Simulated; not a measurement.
# Preparing Li6MgBr8 (Fm-3m) as a host crystal, part 2 of 3

Aim: the runs on the perfect crystal Li6MgBr8 (Fm-3m) that a defect calculation needs first.

Plane-wave PAW DFT, r2SCAN; relaxation of the host's cell and atoms (the session's first sound run).

So far: The structure; Host cell relaxation; Primitive cell on a dense mesh.

## Step 4: Self-consistent run

This step: plane-wave PAW DFT, r2SCAN; single point of the defect-free supercell, a test of its k-points.

System of this step: Li6MgBr8 (Fm-3m). The cell holds 60 atoms: 24 Li, 4 Mg and 32 Br. Cell: a = 10.980 Å, b = 10.980 Å, c = 10.980 Å, α = 90.0°, β = 90.0°, γ = 90.0°.

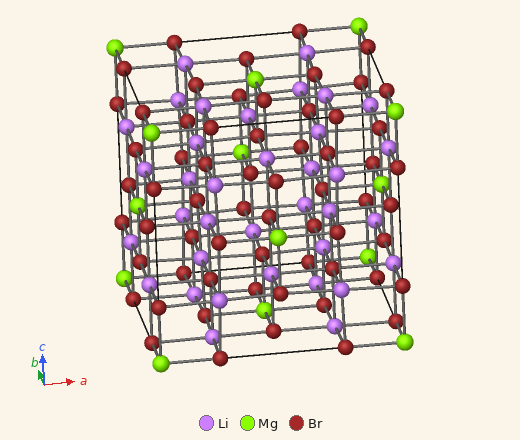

The cell of this step (lithium purple, magnesium green, bromine red). Some periodic images of atoms are drawn too.

Input file pristine.sampling/input.yaml:

```yaml
crystal:
  lattice:
    - [10.9796123411, 0.0, 0.0]
    - [0.0, 10.9796123411, 0.0]
    - [0.0, 0.0, 10.9796123411]
  atoms:
    - { symbol: Li, position: [0.25, 0.0, 0.25] }
    - { symbol: Li, position: [0.25, 0.5, 0.75] }
    - { symbol: Li, position: [0.75, 0.0, 0.75] }
    - { symbol: Li, position: [0.75, 0.5, 0.25] }
    - { symbol: Li, position: [0.0, 0.25, 0.25] }
    - { symbol: Li, position: [0.0, 0.75, 0.75] }
    - { symbol: Li, position: [0.5, 0.25, 0.75] }
    - { symbol: Li, position: [0.5, 0.75, 0.25] }
    - { symbol: Li, position: [0.0, 0.25, 0.75] }
    - { symbol: Li, position: [0.0, 0.75, 0.25] }
    - { symbol: Li, position: [0.5, 0.25, 0.25] }
    - { symbol: Li, position: [0.5, 0.75, 0.75] }
    - { symbol: Li, position: [0.25, 0.0, 0.75] }
    - { symbol: Li, position: [0.25, 0.5, 0.25] }
    - { symbol: Li, position: [0.75, 0.0, 0.25] }
    - { symbol: Li, position: [0.75, 0.5, 0.75] }
    - { symbol: Li, position: [0.25, 0.25, 0.0] }
    - { symbol: Li, position: [0.25, 0.75, 0.5] }
    - { symbol: Li, position: [0.75, 0.25, 0.5] }
    - { symbol: Li, position: [0.75, 0.75, 0.0] }
    - { symbol: Li, position: [0.25, 0.25, 0.5] }
    - { symbol: Li, position: [0.25, 0.75, 0.0] }
    - { symbol: Li, position: [0.75, 0.25, 0.0] }
    - { symbol: Li, position: [0.75, 0.75, 0.5] }
    - { symbol: Mg, position: [0.0, 0.0, 0.0] }
    - { symbol: Mg, position: [0.0, 0.5, 0.5] }
    - { symbol: Mg, position: [0.5, 0.0, 0.5] }
    - { symbol: Mg, position: [0.5, 0.5, 0.0] }
    - { symbol: Br, position: [0.25, 0.25, 0.25] }
    - { symbol: Br, position: [0.25, 0.75, 0.75] }
    - { symbol: Br, position: [0.75, 0.25, 0.75] }
    - { symbol: Br, position: [0.75, 0.75, 0.25] }
    - { symbol: Br, position: [0.25, 0.25, 0.75] }
    - { symbol: Br, position: [0.25, 0.75, 0.25] }
    - { symbol: Br, position: [0.75, 0.25, 0.25] }
    - { symbol: Br, position: [0.75, 0.75, 0.75] }
    - { symbol: Br, position: [0.0, 0.2432883482, 0.0] }
    - { symbol: Br, position: [0.0, 0.7432883482, 0.5] }
    - { symbol: Br, position: [0.5, 0.2432883482, 0.5] }
    - { symbol: Br, position: [0.5, 0.7432883482, 0.0] }
    - { symbol: Br, position: [0.2567116518, 0.0, 0.5] }
    - { symbol: Br, position: [0.2567116518, 0.5, 0.0] }
    - { symbol: Br, position: [0.7567116518, 0.0, 0.0] }
    - { symbol: Br, position: [0.7567116518, 0.5, 0.5] }
    - { symbol: Br, position: [0.2432883482, 0.0, 0.0] }
    - { symbol: Br, position: [0.2432883482, 0.5, 0.5] }
    - { symbol: Br, position: [0.7432883482, 0.0, 0.5] }
    - { symbol: Br, position: [0.7432883482, 0.5, 0.0] }
    - { symbol: Br, position: [0.0, 0.0, 0.7567116518] }
    - { symbol: Br, position: [0.0, 0.5, 0.2567116518] }
    - { symbol: Br, position: [0.5, 0.0, 0.2567116518] }
    - { symbol: Br, position: [0.5, 0.5, 0.7567116518] }
    - { symbol: Br, position: [0.0, 0.0, 0.2432883482] }
    - { symbol: Br, position: [0.0, 0.5, 0.7432883482] }
    - { symbol: Br, position: [0.5, 0.0, 0.7432883482] }
    - { symbol: Br, position: [0.5, 0.5, 0.2432883482] }
    - { symbol: Br, position: [0.0, 0.2567116518, 0.5] }
    - { symbol: Br, position: [0.0, 0.7567116518, 0.0] }
    - { symbol: Br, position: [0.5, 0.2567116518, 0.0] }
    - { symbol: Br, position: [0.5, 0.7567116518, 0.5] }
basis:
  ecutwfc: 500
  xc_grid: 2
hamiltonian:
  xc: r2scan
kpoints:
  mp_grid: { grid: [1, 1, 1] }
scf:
  occupations: { method: fermi_dirac, width: 0.01 }
  max_iter: 80
```

Command:

```
$ dft run input.yaml --threads 4 --pin off --max-ram 7536MiB --backend cpu --events-out ev --progress --plain --runs-dir out
```

Numbers of over 12 decimals in the logs are rounded to 6 here.

The log of the run:

```text
[...]
Crystal: 60 atoms, lattice volume = 1323.613 Å³
Basis set: ecut = 500 eV, 33401 PW (Γ), exchange–correlation on 162×162×162 points (8 copies of the dense FFT grid, shifted against one another)
Bands: 228, of which v1, the nominal top of the filled ones, is band 168 counted from 1 (167 counted from 0)
Symmetry: 192 space group operations
[...]
k-points: 1
[...]
SCF iter   1: F=—  HF=-102103.298076 eV  |F-HF|=—  |Δ(HF+E_count)|=         —  Δρ=3.22e-3  dr2=1.62e-1  dr2_τ=1.01e-1  ethr=1.77e-3  ⟨swp⟩=6.0  Hψ=952  notcnv=0  defer=43
[...]
SCF iter   6: F=-102103.887807 eV  HF=-102103.887807 eV  |F-HF|=2.17e-8  |Δ(HF+E_count)|=   6.49e-7  Δρ=1.96e-6  dr2=7.93e-8  dr2_τ=1.52e-9  ethr=2.98e-10  ⟨swp⟩=3.0  Hψ=369  notcnv=0
SCF 1 converged in 6 iterations: F = -102103.887807 eV  dr2 = 7.93e-8
[...]
SCF converged after 6 iterations
Free energy (F): -102103.887807 eV
[...]
Internal energy: -102103.887807 eV  (E = F + TS)
E sigma→0 (E₀):  -102103.887807 eV
Fermi energy:    4.553760 eV
[...]
```

Run time: 3.2 s. Hardware: 4 threads of AMD EPYC 9R45, shared host; peak memory 1.8 GiB.

This step gave:

| Item | Value |
| --- | --- |
| energy over dense mesh | 0.007037 eV/atom |

## Step 5: Defect free supercell relaxed from its symmetric sites

This cell, the one that will hold the defects, is built from the relaxed host. Its coarser k-points can move the atoms a little, so it is relaxed from the symmetric sites, as the reference for the test of stability.

This step: plane-wave PAW DFT, r2SCAN; relaxation of the defect-free supercell from its symmetric sites.

pristine.symmetric/input.yaml, as its differences from pristine.sampling/input.yaml of step 4:

```diff
@@ -76 +76,12 @@
   max_iter: 80
+output:
+  forces: true
+relax:
+  f_tol: 0.01
+  max_steps: 60
+  escape_saddle: false
+checkpoint:
+  write: "../pristine.symmetric.run"
+  compress: false
+  write_wavefunctions: false
+  write_every: 100000
```

The log of the run:

```text
[...]
Crystal: 60 atoms, lattice volume = 1323.613 Å³
Basis set: ecut = 500 eV, 33401 PW (Γ), exchange–correlation on 162×162×162 points (8 copies of the dense FFT grid, shifted against one another)
Bands: 228, of which v1, the nominal top of the filled ones, is band 168 counted from 1 (167 counted from 0)
Symmetry: 192 space group operations
[...]
k-points: 1
[...]
SCF iter   1: F=—  HF=-102103.298075 eV  |F-HF|=—  |Δ(HF+E_count)|=         —  Δρ=3.22e-3  dr2=1.62e-1  dr2_τ=1.01e-1  ethr=1.77e-3  ⟨swp⟩=6.0  Hψ=952  notcnv=0  defer=43
[...]
SCF iter   6: F=-102103.887807 eV  HF=-102103.887807 eV  |F-HF|=2.33e-8  |Δ(HF+E_count)|=   6.51e-7  Δρ=1.95e-6  dr2=8.04e-8  dr2_τ=1.63e-9  ethr=4.72e-10  ⟨swp⟩=2.0  Hψ=704  notcnv=0
SCF 1 converged in 6 iterations: F = -102103.887807 eV  dr2 = 8.04e-8
[...]
relax step   1: F+E_penalty+E_count = -102103.88780658 eV  Δ(F+E_penalty+E_count) = +0.000e0 eV  max|allowed force component| = 1.096e-2 eV/Å  Δτ_max = 0.0000 Å  (6 SCF iters, dr2 threshold 2.50e-6 eV, accepted)
[...]
relax step   2: F+E_penalty+E_count = -102103.88776422 eV  Δ(F+E_penalty+E_count) = +4.235e-5 eV  max|allowed force component| = 1.184e-2 eV/Å  Δτ_max = 0.0038 Å  (5 SCF iters, rejected (line search))
relax step   3: F+E_penalty+E_count = -102103.88780660 eV  Δ(F+E_penalty+E_count) = -2.398e-8 eV  max|allowed force component| = 1.087e-2 eV/Å  Δτ_max = 0.0000 Å  (5 SCF iters, accepted)
relax step   4: F+E_penalty+E_count = -102103.88777326 eV  Δ(F+E_penalty+E_count) = +3.334e-5 eV  max|allowed force component| = 1.165e-2 eV/Å  Δτ_max = 0.0038 Å  (5 SCF iters, rejected (line search))
SCF iter   1: F=—  HF=-102103.886250 eV  |F-HF|=—  |Δ(HF+E_count)|=         —  Δρ=3.75e-5  dr2=2.23e-5  dr2_τ=6.67e-4  ethr=6.70e-8  ⟨swp⟩=3.0  Hψ=468  notcnv=0  defer=20
[...]
SCF iter   5: F=-102103.888046 eV  HF=-102103.888046 eV  |F-HF|=9.02e-10  |Δ(HF+E_count)|=   2.37e-8  Δρ=5.43e-7  dr2=8.31e-9  dr2_τ=1.29e-10  ethr=2.98e-11  ⟨swp⟩=3.0  Hψ=666  notcnv=0
SCF 5 converged in 5 iterations: F = -102103.888046 eV  dr2 = 8.31e-9
relax step   5: F+E_penalty+E_count = -102103.88804579 eV  Δ(F+E_penalty+E_count) = -2.392e-4 eV  max|allowed force component| = 7.891e-5 eV/Å  Δτ_max = 0.0018 Å  (5 SCF iters, accepted)
[...]
SCF iter   2: F=-102103.888046 eV  HF=-102103.888046 eV  |F-HF|=7.57e-10  |Δ(HF+E_count)|=   1.21e-9  Δρ=3.40e-7  dr2=3.36e-9  dr2_τ=3.29e-11  ethr=2.46e-12  ⟨swp⟩=2.0  Hψ=400  notcnv=0
SCF 6 converged in 2 iterations: F = -102103.888046 eV  dr2 = 3.36e-9
SCF converged after 2 iterations
Free energy (F): -102103.888046 eV
[...]
Internal energy: -102103.888046 eV  (E = F + TS)
E sigma→0 (E₀):  -102103.888046 eV
Fermi energy:    4.556384 eV
[...]
--- Forces (eV/Å), atoms counted from 1 ---
  atom   1  Li    -0.00000000    -0.00000000    -0.00000000
  atom   2  Li    -0.00000000    -0.00000000    -0.00000000
  atom   3  Li    -0.00000000    -0.00000000     0.00000000
  atom   4  Li     0.00000000    -0.00000000     0.00000000
  atom   5  Li    -0.00000000     0.00000000     0.00000000
  atom   6  Li    -0.00000000    -0.00000000     0.00000000
  atom   7  Li    -0.00000000    -0.00000000     0.00000000
  atom   8  Li    -0.00000000     0.00000000     0.00000000
  atom   9  Li    -0.00000000    -0.00000000    -0.00000000
  atom  10  Li    -0.00000000    -0.00000000    -0.00000000
  atom  11  Li    -0.00000000    -0.00000000    -0.00000000
  atom  12  Li    -0.00000000    -0.00000000     0.00000000
  atom  13  Li     0.00000000    -0.00000000    -0.00000000
  atom  14  Li     0.00000000    -0.00000000     0.00000000
  atom  15  Li    -0.00000000    -0.00000000    -0.00000000
  atom  16  Li     0.00000000    -0.00000000    -0.00000000
  atom  17  Li     0.00000000     0.00000000     0.00000000
  atom  18  Li     0.00000000     0.00000000     0.00000000
  atom  19  Li     0.00000000     0.00000000     0.00000000
  atom  20  Li     0.00000000     0.00000000     0.00000000
  atom  21  Li     0.00000000    -0.00000000    -0.00000000
  atom  22  Li     0.00000000    -0.00000000     0.00000000
  atom  23  Li     0.00000000    -0.00000000     0.00000000
  atom  24  Li    -0.00000000    -0.00000000     0.00000000
  atom  25  Mg     0.00000000     0.00000000     0.00000000
  atom  26  Mg     0.00000000     0.00000000    -0.00000000
  atom  27  Mg     0.00000000    -0.00000000     0.00000000
  atom  28  Mg     0.00000000     0.00000000    -0.00000000
  atom  29  Br     0.00000000     0.00000000     0.00000000
  atom  30  Br     0.00000000     0.00000000    -0.00000000
  atom  31  Br     0.00000000     0.00000000    -0.00000000
  atom  32  Br     0.00000000     0.00000000    -0.00000000
  atom  33  Br     0.00000000     0.00000000    -0.00000000
  atom  34  Br     0.00000000     0.00000000    -0.00000000
  atom  35  Br     0.00000000     0.00000000     0.00000000
  atom  36  Br     0.00000000     0.00000000    -0.00000000
  atom  37  Br    -0.00000000     0.00006978     0.00000000
  atom  38  Br    -0.00000000     0.00006978     0.00000000
  atom  39  Br     0.00000000     0.00006978     0.00000000
  atom  40  Br     0.00000000     0.00006978     0.00000000
[...]
atom  49  Br    -0.00000000     0.00000000    -0.00006978
  atom  50  Br     0.00000000    -0.00000000    -0.00006978
  atom  51  Br     0.00000000     0.00000000    -0.00006978
  atom  52  Br    -0.00000000    -0.00000000    -0.00006978
  atom  53  Br     0.00000000     0.00000000     0.00006978
  atom  54  Br     0.00000000    -0.00000000     0.00006978
  atom  55  Br     0.00000000     0.00000000     0.00006978
  atom  56  Br     0.00000000    -0.00000000     0.00006978
  atom  57  Br    -0.00000000    -0.00006978    -0.00000000
  atom  58  Br    -0.00000000    -0.00006978    -0.00000000
  atom  59  Br    -0.00000000    -0.00006978    -0.00000000
  atom  60  Br     0.00000000    -0.00006978    -0.00000000
  max |Σ_I F_I| component: 1.08e-19 eV/Å
--- Relaxed structure (5 steps of the walk, 3 accepted, 0 SCFs on fresh bases) ---
  F+E_penalty+E_count = -102103.88804579 eV   max|allowed force component| = 7.891e-5 eV/Å
  atoms:
    - { symbol: Li, position: [0.25, 0, 0.25] }
    - { symbol: Li, position: [0.25, 0.5, 0.75] }
    - { symbol: Li, position: [0.75, 0, 0.75] }
    - { symbol: Li, position: [0.75, 0.5, 0.25] }
    - { symbol: Li, position: [0, 0.25, 0.25] }
    - { symbol: Li, position: [0, 0.75, 0.75] }
    - { symbol: Li, position: [0.5, 0.25, 0.75] }
    - { symbol: Li, position: [0.5, 0.75, 0.25] }
    - { symbol: Li, position: [0, 0.25, 0.75] }
    - { symbol: Li, position: [0, 0.75, 0.25] }
    - { symbol: Li, position: [0.5, 0.25, 0.25] }
    - { symbol: Li, position: [0.5, 0.75, 0.75] }
    - { symbol: Li, position: [0.25, 0, 0.75] }
    - { symbol: Li, position: [0.25, 0.5, 0.25] }
    - { symbol: Li, position: [0.75, 0, 0.25] }
    - { symbol: Li, position: [0.75, 0.5, 0.75] }
    - { symbol: Li, position: [0.25, 0.25, 0] }
    - { symbol: Li, position: [0.25, 0.75, 0.5] }
    - { symbol: Li, position: [0.75, 0.25, 0.5] }
    - { symbol: Li, position: [0.75, 0.75, 0] }
    - { symbol: Li, position: [0.25, 0.25, 0.5] }
    - { symbol: Li, position: [0.25, 0.75, 0] }
    - { symbol: Li, position: [0.75, 0.25, 0] }
    - { symbol: Li, position: [0.75, 0.75, 0.5] }
    - { symbol: Mg, position: [0, 0, 0] }
    - { symbol: Mg, position: [0, 0.5, 0.5] }
    - { symbol: Mg, position: [0.5, 0, 0.5] }
    - { symbol: Mg, position: [0.5, 0.5, 0] }
    - { symbol: Br, position: [0.25, 0.25, 0.25] }
    - { symbol: Br, position: [0.25, 0.75, 0.75] }
    - { symbol: Br, position: [0.75, 0.25, 0.75] }
    - { symbol: Br, position: [0.75, 0.75, 0.25] }
    - { symbol: Br, position: [0.25, 0.25, 0.75] }
    - { symbol: Br, position: [0.25, 0.75, 0.25] }
    - { symbol: Br, position: [0.75, 0.25, 0.25] }
    - { symbol: Br, position: [0.75, 0.75, 0.75] }
    - { symbol: Br, position: [0, 0.243121, 0] }
    - { symbol: Br, position: [0, 0.743121, 0.5] }
    - { symbol: Br, position: [0.5, 0.243121, 0.5] }
    - { symbol: Br, position: [0.5, 0.743121, 0] }
    - { symbol: Br, position: [0.256879, 0, 0.5] }
    - { symbol: Br, position: [0.256879, 0.5, 0] }
    - { symbol: Br, position: [0.756879, 0, 0] }
    - { symbol: Br, position: [0.756879, 0.5, 0.5] }
    - { symbol: Br, position: [0.243121, 0, 0] }
    - { symbol: Br, position: [0.243121, 0.5, 0.5] }
    - { symbol: Br, position: [0.743121, 0, 0.5] }
    - { symbol: Br, position: [0.743121, 0.5, 0] }
    - { symbol: Br, position: [0, 0, 0.756879] }
    - { symbol: Br, position: [0, 0.5, 0.256879] }
    - { symbol: Br, position: [0.5, 0, 0.256879] }
    - { symbol: Br, position: [0.5, 0.5, 0.756879] }
    - { symbol: Br, position: [0, 0, 0.243121] }
    - { symbol: Br, position: [0, 0.5, 0.743121] }
    - { symbol: Br, position: [0.5, 0, 0.743121] }
    - { symbol: Br, position: [0.5, 0.5, 0.243121] }
    - { symbol: Br, position: [0, 0.256879, 0.5] }
    - { symbol: Br, position: [0, 0.756879, 0] }
    - { symbol: Br, position: [0.5, 0.256879, 0] }
    - { symbol: Br, position: [0.5, 0.756879, 0.5] }
```

Wall time 16 s (4 threads); peak memory 1.7 GiB.

Hardly anything moved in the relaxation; the energy changed by under 0.2 meV an atom.

[end of part 2 of 3]

[Logs are printed without paths, hosts, clocks, repeated set-up lines and the standing remarks that a program may print on its own settings, such as how far it seeks lower states.]

[Hosts, paths, dates, database ids (printed as entryN), source tags and the programs' standing remarks are cut or masked in the printed files.]

[Runs of the host that timed out are not shown.]

[For some hosts the program warned that the k-mesh of the response run may be too coarse for force constants and the static dielectric constant; such warnings are not always shown.]
